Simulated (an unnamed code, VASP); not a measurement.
# Fe2B in two plane-wave programs, part 2 of 2

Aim: how closely do two programs agree when they are given the same cell, functional and k mesh?

VASP 6.6.1 and the unnamed code.

So far. Step 2 (unnamed code: single point, PBE, DFT+U): The run ends at a pressure of 104.61 GPa, with forces up to 15 eV/Å.

The database entry behind the starting cell is an old determination (1930), so it need not match the best structure at ambient conditions.

## 3. VASP: single point, PBE, DFT+U

Level of this step: PBE, DFT+U (Fe d 4 eV), no spin polarisation; plane waves and PAW (Fe, B) (VASP).

The same cell, functional, mesh and smearing now go to VASP, with its own data sets and cutoff.

Lines of VASP's logs that name or quote its potential files are left out.

Contents of INCAR:

```
SYSTEM = Fe2B
PREC = Accurate
ENCUT = 390
EDIFF = 1E-06
NELM = 150
ISMEAR = 0
SIGMA = 0.05
LREAL = .FALSE.
ALGO = Normal
GGA = PE
NBANDS = 25
LDAU = .TRUE.
LDAUTYPE = 2
LDAUL = 2 -1
LDAUU = 4 0
LDAUJ = 0 0
LDAUPRINT = 1
LASPH = .TRUE.
LMAXMIX = 4
LORBIT = 11
LWAVE = .FALSE.
LCHARG = .FALSE.
KPAR = 2
AMIX = 0.2
BMIX = 1E-04
AMIX_MAG = 0.8
BMIX_MAG = 1E-04
```

Contents of POSCAR:

```
Fe2B
1.0
   -2.5490000000      2.5490000000      2.1200000000
    2.5490000000     -2.5490000000      2.1200000000
    2.5490000000      2.5490000000     -2.1200000000
Fe B
4 2
Direct
    0.9667000000      0.6333000000      0.0000000000
    0.0333000000      0.0333000000      0.6666000000
    0.6333000000      0.9667000000      0.0000000000
    0.3667000000      0.3667000000      0.3334000000
    0.5000000000      0.5000000000      0.0000000000
    0.0000000000      0.0000000000      0.0000000000
```

Contents of KPOINTS:

```
Automatic mesh
0
Gamma
5 5 5
0 0 0
```

The projector-augmented-wave data sets are Fe and B (PBE family, release 64).

Launch:

```sh
$ mpirun -np 2 vasp_std
```

Numbers of over 12 decimals in the logs are rounded to 6 here.

Log:

```text
[banner, memory and clock lines left out]
running    2 mpi-ranks, on    1 nodes
 distrk:  each k-point on    1 cores,    2 groups
 distr:  one band on    1 cores,    1 groups

 POSCAR found type information on POSCAR FeB
 POSCAR found :  2 types and       6 ions
 LDA part: xc-table for (Slater+PW92), standard interpolation
 POSCAR, INCAR and KPOINTS ok, starting setup
 FFT: planning ... GRIDC
 FFT: planning ... GRID_SOFT
 FFT: planning ... GRID
 WAVECAR not read
 entering main loop
       N       E                     dE             d eps       ncg     rms          rms(c)
DAV:   1     0.306174499800E+03    0.30617E+03   -0.14405E+04   900   0.159E+03
DAV:   2     0.920135422353E+01   -0.29697E+03   -0.28771E+03   900   0.371E+02
DAV:   3    -0.240052083891E+02   -0.33207E+02   -0.31888E+02  1087   0.149E+02
DAV:   4    -0.262390324372E+02   -0.22338E+01   -0.21981E+01  1061   0.415E+01
DAV:   5    -0.263212150764E+02   -0.82183E-01   -0.81965E-01  1180   0.673E+00    0.555E+01
DAV:   6    -0.155846465832E+02    0.10737E+02   -0.39909E+01  1357   0.749E+01    0.210E+01
DAV:   7    -0.147399118867E+02    0.84473E+00   -0.57013E+00  1233   0.173E+01    0.103E+01
DAV:   8    -0.149631592771E+02   -0.22325E+00   -0.11123E+00  1113   0.100E+01    0.645E+00
DAV:   9    -0.152899660195E+02   -0.32681E+00   -0.53860E-01  1249   0.725E+00    0.164E+00
DAV:  10    -0.153585559209E+02   -0.68590E-01   -0.25209E-01  1078   0.589E+00    0.132E+00
DAV:  11    -0.153595978183E+02   -0.10419E-02   -0.97859E-03   926   0.126E+00    0.123E+00
DAV:  12    -0.153632727826E+02   -0.36750E-02   -0.81120E-03  1266   0.771E-01    0.881E-01
DAV:  13    -0.153851535799E+02   -0.21881E-01   -0.47628E-02  1444   0.217E+00    0.367E-01
DAV:  14    -0.153865729982E+02   -0.14194E-02   -0.67180E-03   953   0.920E-01    0.260E-01
DAV:  15    -0.153880493622E+02   -0.14764E-02   -0.22469E-03  1381   0.415E-01    0.224E-01
DAV:  16    -0.153886230917E+02   -0.57373E-03   -0.80689E-04  1219   0.288E-01    0.118E-01
DAV:  17    -0.153893323696E+02   -0.70928E-03   -0.24322E-03  1449   0.442E-01    0.485E-02
DAV:  18    -0.153893938857E+02   -0.61516E-04   -0.33135E-04   945   0.214E-01    0.396E-02
DAV:  19    -0.153894442042E+02   -0.50318E-04   -0.10674E-04  1480   0.101E-01    0.277E-02
DAV:  20    -0.153894546106E+02   -0.10406E-04   -0.73301E-05  1344   0.868E-02    0.412E-02
DAV:  21    -0.153894553663E+02   -0.75569E-06   -0.88888E-06   943   0.416E-02
   1 F= -.15389455E+02 E0= -.15386894E+02  d E =-.512186E-02
```

Hardware: 2 MPI ranks of AMD EPYC 7R13 (Zen 3), shared host.

OUTCAR, selected parts (step 3):

```text
ion  position               nearest neighbor table
   1  0.967  0.633  0.000-   6 1.47   5 1.75   2 2.40   4 2.40   3 2.40   3 2.44   3 2.44   5 2.55
                             4 2.72   2 2.72   4 2.72   2 2.72   4 3.06   2 3.06
   2  0.033  0.033  0.667-   6 1.47   5 1.75   1 2.40   3 2.40   4 2.40   4 2.44   4 2.44   5 2.55
                             3 2.72   1 2.72   1 2.72   3 2.72   1 3.06   3 3.06
   3  0.633  0.967  0.000-   6 1.47   5 1.75   2 2.40   4 2.40   1 2.40   1 2.44   1 2.44   5 2.55
                             4 2.72   2 2.72   4 2.72   2 2.72   4 3.06   2 3.06
   4  0.367  0.367  0.333-   6 1.47   5 1.75   1 2.40   3 2.40   2 2.40   2 2.44   2 2.44   5 2.55
                             3 2.72   1 2.72   3 2.72   1 2.72   3 3.06   1 3.06
   5  0.500  0.500  0.000-   4 1.75   2 1.75   3 1.75   1 1.75   6 2.12   6 2.12   1 2.55   3 2.55
                             2 2.55   4 2.55
   6  0.000  0.000  0.000-   2 1.47   4 1.47   3 1.47   1 1.47   5 2.12   5 2.12

  LATTYP: Found a body centered tetragonal cell.
 ALAT       =     5.0980000000
 C/A-ratio  =     0.8316987054

 Subroutine GETGRP returns: Found  8 space group operations
 (whereof  8 operations were pure point group operations)

The static configuration has the point symmetry D_2d.

 Found     18 irreducible k-points:

   k-points           NKPTS =     18   k-points in BZ     NKDIM =     18   number of bands    NBANDS=     25

   dimension x,y,z NGX =    28 NGY =   28 NGZ =   28
   dimension x,y,z NGXF=    56 NGYF=   56 NGZF=   56

   ENCUT  =  390.0 eV  28.66 Ry    5.35 a.u.   6.73  6.73  6.73*2*pi/ulx,y,z

   NELECT =      38.0000    total number of electrons

 k-points in reciprocal lattice and weights: Automatic mesh
   0.00000000  0.00000000  0.00000000       0.008
   0.20000000  0.00000000 -0.00000000       0.064
   0.40000000  0.00000000  0.00000000       0.064
   0.20000000  0.20000000 -0.00000000       0.064
   0.40000000  0.20000000 -0.00000000       0.128
  -0.40000000  0.20000000 -0.00000000       0.128
  -0.20000000  0.20000000  0.00000000       0.032
   0.40000000  0.40000000  0.00000000       0.064
  -0.40000000  0.40000000  0.00000000       0.032
[...]
-0.40000000  0.40000000  0.40000000       0.032
  -0.40000000 -0.40000000  0.40000000       0.016

atom =   1  type =  1  l = 2

 onsite density matrix

spin component  1

  0.7176  0.0947 -0.1063 -0.0947  0.0000
  0.0947  0.6771  0.0401 -0.1692 -0.0274
 -0.1063  0.0401  0.7650 -0.0401  0.0000
 -0.0947 -0.1692 -0.0401  0.6771 -0.0274
  0.0000 -0.0274  0.0000 -0.0274  0.7409

spin component  2

 occupancies and eigenvectors

  o =  0.5017  v = -0.0000  0.6980 -0.0000  0.6980  0.1601  0.0000  0.0000  0.0000  0.0000  0.0000      0.0000  0.0000  0.0000  0.0000  0.0000  0.0000  0.0000  0.0000  0.0000  0.0000
  o =  0.5017  v =  0.0000  0.0000  0.0000  0.0000  0.0000 -0.0000  0.6980 -0.0000  0.6980  0.1601      0.0000  0.0000  0.0000  0.0000  0.0000  0.0000  0.0000  0.0000  0.0000  0.0000
  o =  0.5621  v =  0.7343 -0.3167  0.5100  0.3167  0.0000  0.0000  0.0000  0.0000  0.0000  0.0000      0.0000  0.0000  0.0000  0.0000  0.0000  0.0000  0.0000  0.0000  0.0000  0.0000
  o =  0.5621  v =  0.0000  0.0000  0.0000  0.0000  0.0000  0.7343 -0.3167  0.5100  0.3167  0.0000      0.0000  0.0000  0.0000  0.0000  0.0000  0.0000  0.0000  0.0000  0.0000  0.0000
  o =  0.7472  v = -0.0000 -0.1132 -0.0000 -0.1132  0.9871  0.0000  0.0000  0.0000  0.0000  0.0000      0.0000  0.0000  0.0000  0.0000  0.0000  0.0000  0.0000  0.0000  0.0000  0.0000
  o =  0.7472  v =  0.0000  0.0000  0.0000  0.0000  0.0000 -0.0000 -0.1132 -0.0000 -0.1132  0.9871      0.0000  0.0000  0.0000  0.0000  0.0000  0.0000  0.0000  0.0000  0.0000  0.0000
  o =  0.8356  v =  0.0000  0.0000  0.0000  0.0000  0.0000 -0.3902  0.2378  0.8571 -0.2378  0.0000      0.0000  0.0000  0.0000  0.0000  0.0000  0.0000  0.0000  0.0000  0.0000  0.0000
  o =  0.8356  v = -0.3902  0.2378  0.8571 -0.2378  0.0000  0.0000  0.0000  0.0000  0.0000  0.0000      0.0000  0.0000  0.0000  0.0000  0.0000  0.0000  0.0000  0.0000  0.0000  0.0000
  o =  0.9312  v = -0.5554 -0.5858  0.0721  0.5858 -0.0000  0.0000  0.0000  0.0000  0.0000  0.0000      0.0000  0.0000  0.0000  0.0000  0.0000  0.0000  0.0000  0.0000  0.0000  0.0000
  o =  0.9312  v =  0.0000  0.0000  0.0000  0.0000  0.0000 -0.5554 -0.5858  0.0721  0.5858 -0.0000      0.0000  0.0000  0.0000  0.0000  0.0000  0.0000  0.0000  0.0000  0.0000  0.0000

[...]
o =  0.9312  v =  0.0000  0.0000  0.0000  0.0000  0.0000  0.5554 -0.5858  0.0721 -0.5858 -0.0000      0.0000  0.0000  0.0000  0.0000  0.0000  0.0000  0.0000  0.0000  0.0000  0.0000

atom =   3  type =  1  l = 2

 onsite density matrix

spin component  1

  0.7176 -0.0947 -0.1063  0.0947 -0.0000
 -0.0947  0.6771 -0.0401 -0.1692  0.0274
 -0.1063 -0.0401  0.7650  0.0401  0.0000
  0.0947 -0.1692  0.0401  0.6771  0.0274
 -0.0000  0.0274  0.0000  0.0274  0.7409

spin component  2

 occupancies and eigenvectors

  o =  0.5017  v = -0.0000  0.6980 -0.0000  0.6980 -0.1601  0.0000  0.0000  0.0000  0.0000  0.0000      0.0000  0.0000  0.0000  0.0000  0.0000  0.0000  0.0000  0.0000  0.0000  0.0000
  o =  0.5017  v =  0.0000  0.0000  0.0000  0.0000  0.0000 -0.0000  0.6980 -0.0000  0.6980 -0.1601      0.0000  0.0000  0.0000  0.0000  0.0000  0.0000  0.0000  0.0000  0.0000  0.0000
  o =  0.5621  v =  0.7343  0.3167  0.5100 -0.3167 -0.0000  0.0000  0.0000  0.0000  0.0000  0.0000      0.0000  0.0000  0.0000  0.0000  0.0000  0.0000  0.0000  0.0000  0.0000  0.0000
  o =  0.5621  v =  0.0000  0.0000  0.0000  0.0000  0.0000  0.7343  0.3167  0.5100 -0.3167 -0.0000      0.0000  0.0000  0.0000  0.0000  0.0000  0.0000  0.0000  0.0000  0.0000  0.0000
  o =  0.7472  v =  0.0000  0.1132  0.0000  0.1132  0.9871  0.0000  0.0000  0.0000  0.0000  0.0000      0.0000  0.0000  0.0000  0.0000  0.0000  0.0000  0.0000  0.0000  0.0000  0.0000
  o =  0.7472  v =  0.0000  0.0000  0.0000  0.0000  0.0000  0.0000  0.1132  0.0000  0.1132  0.9871      0.0000  0.0000  0.0000  0.0000  0.0000  0.0000  0.0000  0.0000  0.0000  0.0000
  o =  0.8356  v =  0.0000  0.0000  0.0000  0.0000  0.0000  0.3902  0.2378 -0.8571 -0.2378  0.0000      0.0000  0.0000  0.0000  0.0000  0.0000  0.0000  0.0000  0.0000  0.0000  0.0000
  o =  0.8356  v =  0.3902  0.2378 -0.8571 -0.2378  0.0000  0.0000  0.0000  0.0000  0.0000  0.0000      0.0000  0.0000  0.0000  0.0000  0.0000  0.0000  0.0000  0.0000  0.0000  0.0000
  o =  0.9312  v = -0.5554  0.5858  0.0721 -0.5858  0.0000  0.0000  0.0000  0.0000  0.0000  0.0000      0.0000  0.0000  0.0000  0.0000  0.0000  0.0000  0.0000  0.0000  0.0000  0.0000
  o =  0.9312  v =  0.0000  0.0000  0.0000  0.0000  0.0000 -0.5554  0.5858  0.0721 -0.5858  0.0000      0.0000  0.0000  0.0000  0.0000  0.0000  0.0000  0.0000  0.0000  0.0000  0.0000

atom =   4  type =  1  l = 2

 onsite density matrix

spin component  1

  0.7176  0.0947  0.1063  0.0947 -0.0000
  0.0947  0.6771 -0.0401  0.1692  0.0274
  0.1063 -0.0401  0.7650 -0.0401 -0.0000
  0.0947  0.1692 -0.0401  0.6771 -0.0274
 -0.0000  0.0274 -0.0000 -0.0274  0.7409

spin component  2

 occupancies and eigenvectors

  o =  0.5017  v =  0.0000 -0.6980 -0.0000  0.6980  0.1601  0.0000  0.0000  0.0000  0.0000  0.0000      0.0000  0.0000  0.0000  0.0000  0.0000  0.0000  0.0000  0.0000  0.0000  0.0000
  o =  0.5017  v =  0.0000  0.0000  0.0000  0.0000  0.0000  0.0000 -0.6980 -0.0000  0.6980  0.1601      0.0000  0.0000  0.0000  0.0000  0.0000  0.0000  0.0000  0.0000  0.0000  0.0000
  o =  0.5621  v =  0.7343 -0.3167 -0.5100 -0.3167 -0.0000  0.0000  0.0000  0.0000  0.0000  0.0000      0.0000  0.0000  0.0000  0.0000  0.0000  0.0000  0.0000  0.0000  0.0000  0.0000
  o =  0.5621  v =  0.0000  0.0000  0.0000  0.0000  0.0000  0.7343 -0.3167 -0.5100 -0.3167 -0.0000      0.0000  0.0000  0.0000  0.0000  0.0000  0.0000  0.0000  0.0000  0.0000  0.0000
  o =  0.7472  v =  0.0000  0.1132 -0.0000 -0.1132  0.9871  0.0000  0.0000  0.0000  0.0000  0.0000      0.0000  0.0000  0.0000  0.0000  0.0000  0.0000  0.0000  0.0000  0.0000  0.0000
  o =  0.7472  v =  0.0000  0.0000  0.0000  0.0000  0.0000  0.0000  0.1132 -0.0000 -0.1132  0.9871      0.0000  0.0000  0.0000  0.0000  0.0000  0.0000  0.0000  0.0000  0.0000  0.0000
  o =  0.8356  v =  0.0000  0.0000  0.0000  0.0000  0.0000 -0.3902  0.2378 -0.8571  0.2378 -0.0000      0.0000  0.0000  0.0000  0.0000  0.0000  0.0000  0.0000  0.0000  0.0000  0.0000
  o =  0.8356  v = -0.3902  0.2378 -0.8571  0.2378 -0.0000  0.0000  0.0000  0.0000  0.0000  0.0000      0.0000  0.0000  0.0000  0.0000  0.0000  0.0000  0.0000  0.0000  0.0000  0.0000
  o =  0.9312  v =  0.5554  0.5858  0.0721  0.5858 -0.0000  0.0000  0.0000  0.0000  0.0000  0.0000      0.0000  0.0000  0.0000  0.0000  0.0000  0.0000  0.0000  0.0000  0.0000  0.0000
  o =  0.9312  v =  0.0000  0.0000  0.0000  0.0000  0.0000  0.5554  0.5858  0.0721  0.5858 -0.0000      0.0000  0.0000  0.0000  0.0000  0.0000  0.0000  0.0000  0.0000  0.0000  0.0000

 average (electrostatic) potential at core
       1 -42.7285       2 -42.7285       3 -42.7285       4 -42.7285       5 -26.4704
       6 -27.4980

 E-fermi :   6.0075

 k-point     1 :       0.0000    0.0000    0.0000
  band No.  band energies     occupation
    ...
     16       4.9069      2.00000
     17       4.9069      2.00000
     18       5.7094      2.00000
     19       5.7094      2.00000
     20       5.8905      1.99906
     21       6.2974      0.00000
     22       8.6301      0.00000
     23       8.6301      0.00000
     24       8.9123      0.00000
     25      10.2346      0.00000

 k-point     2 :       0.2000    0.0000   -0.0000
  band No.  band energies     occupation
    ...
     15       4.2337      2.00000
     16       4.7597      2.00000
     17       4.9998      2.00000
     18       5.8523      1.99999
     19       5.9863      1.45169
     20       6.0948      0.01348
     21       6.5517      0.00000
     22       7.8022      0.00000
     23       8.2750      0.00000
     24       8.3434      0.00000
    ...

 k-point     3 :       0.4000    0.0000    0.0000
  band No.  band energies     occupation
    ...
     15       4.2759      2.00000
     16       4.6665      2.00000
     17       4.7710      2.00000
     18       5.6731      2.00000
     19       5.8423      2.00000
     20       6.3257      0.00000
     21       6.5324      0.00000
     22       6.7636      0.00000
     23       7.4662      0.00000
     24       7.8305      0.00000
    ...

 k-point     4 :       0.2000    0.2000   -0.0000
  band No.  band energies     occupation
    ...
     14       3.9983      2.00000
     15       4.2338      2.00000
     16       4.6045      2.00000
     17       4.6928      2.00000
     18       5.8604      1.99997
     19       6.0386      0.37846
     20       6.2084      0.00000
     21       6.6233      0.00000
     22       6.7237      0.00000
     23       7.6420      0.00000
    ...

 k-point     5 :       0.4000    0.2000   -0.0000
  band No.  band energies     occupation
    ...
     15       4.4229      2.00000
     16       4.6616      2.00000
     17       4.7872      2.00000
     18       5.3446      2.00000
     19       5.7285      2.00000
     20       6.1357      0.00029
     21       6.5229      0.00000
     22       6.7000      0.00000
     23       7.1628      0.00000
     24       7.7997      0.00000
    ...

 k-point     6 :      -0.4000    0.2000   -0.0000
  band No.  band energies     occupation
    ...
     15       4.4452      2.00000
     16       4.7872      2.00000
     17       5.0797      2.00000
     18       5.5315      2.00000
     19       5.7876      2.00000
     20       6.2387      0.00000
     21       6.7109      0.00000
     22       7.0425      0.00000
     23       7.3835      0.00000
     24       8.4769      0.00000
    ...

  Total       25.7337120     25.7337120     48.0965115      0.0000000      0.0000000     -0.0000000
  in kB      748.3030163    748.3030163   1398.5842622      0.0000000      0.0000000     -0.0000000
  external PRESSURE =     965.0634316 kB  Pullay stress =       0.0000000 kB

  energy-cutoff  :      390.00
  volume of cell :       55.10
      direct lattice vectors                 reciprocal lattice vectors
    -2.549000000  2.549000000  2.120000000     0.000000000  0.196155355  0.235849057
     2.549000000 -2.549000000  2.120000000     0.196155355  0.000000000  0.235849057
     2.549000000  2.549000000 -2.120000000     0.196155355  0.196155355  0.000000000

 POSITION                                       TOTAL-FORCE (eV/Angst)
 -----------------------------------------------------------------------------------
     -0.84984      0.84984      3.39200        -9.096922      9.096922     -6.582740
      1.69916      1.69916     -1.27200        -9.096922     -9.096922      6.582740
      0.84984     -0.84984      3.39200         9.096922     -9.096922     -6.582740
      0.84984      0.84984      0.84800         9.096922      9.096922      6.582740
      0.00000      0.00000      2.12000        -0.000000      0.000000      0.000000
      0.00000      0.00000      0.00000        -0.000000      0.000000      0.000000
 -----------------------------------------------------------------------------------
    total drift:                                0.000004      0.000004      0.000004

  FREE ENERGIE OF THE ION-ELECTRON SYSTEM (eV)
  ---------------------------------------------------
  free  energy   TOTEN  =       -15.3894553663 eV

  energy  without entropy=      -15.3843335027  energy(sigma->0) =      -15.38689443

 total charge
# of ion       s       p       d       tot
------------------------------------------
    1        0.574   0.705   7.099   8.378
    2        0.574   0.705   7.099   8.378
    3        0.574   0.705   7.099   8.378
    4        0.574   0.705   7.099   8.378
    5        0.838   1.366   0.000   2.204
    6        1.042   1.953   0.000   2.995
--------------------------------------------------
tot          4.174   6.139  28.397  38.711
```

The run ends at a pressure of 96.51 GPa, with forces up to 14 eV/Å.

## 4. Comparison

Known differences besides the PAW data sets themselves: U acts on the PAW sphere in VASP and on atomic orbitals in the unnamed code, so only states and trends compare; the data sets hold 70 valence electrons in the unnamed code (default PAW (the set named soft_2) files) and 38 in VASP; the cutoff is 420 eV in the unnamed code and 390 eV in VASP. Total energies have different zeros and are not compared.

Both answers:

```
      quantity  unnamed  VASP  difference
pressure (GPa)  104.61  96.51       +8.11
```

Forces (eV/Å; atoms numbered as in POSCAR):

```
atom        unnamed x, y, z           VASP x, y, z
 Fe1  -9.284, 9.284, -6.583  -9.097, 9.097, -6.583
 Fe2  -9.284, -9.284, 6.583  -9.097, -9.097, 6.583
 Fe3  9.284, -9.284, -6.583  9.097, -9.097, -6.583
 Fe4    9.284, 9.284, 6.583    9.097, 9.097, 6.583
  B5    0.000, 0.000, 0.000    0.000, 0.000, 0.000
  B6    0.000, 0.000, 0.000    0.000, 0.000, 0.000
```

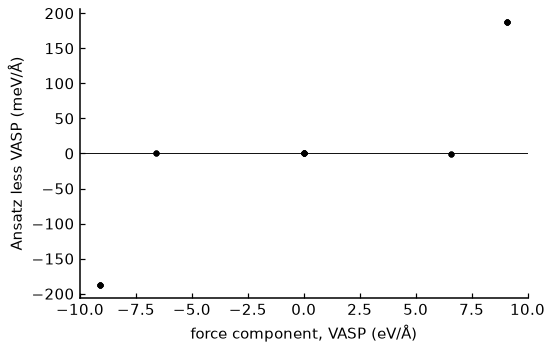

Difference of the force components against their size.

The forces differ by 125 meV/Å r.m.s., which is 1.8 % of the r.m.s. force of 6.81 eV/Å (both taken over all components). The unnamed code's pressure holds a Pulay correction of 0.30 GPa; VASP's holds none.

## 5. Summary of results

- r.m.s. force difference (single point, PBE, DFT+U): 1.8 % of the r.m.s. force

In words: The r.m.s. force difference is 1.8 % of the r.m.s. force (single point, PBE, DFT+U), within the 3 % picked in this series as the mark of a large difference. How closely two codes agree says nothing of how well the functional describes the real material.

[Lines on the potential files, build, host, timing and source positions are cut from VASP's logs without a mark.]

[Logs are printed without paths, hosts, clocks, repeated set-up lines and the standing remarks that a program may print on its own settings, such as how far it seeks lower states.]

[Hosts, paths, dates, database ids (printed as entryN), source tags and the programs' standing remarks are cut or masked in the printed files.]
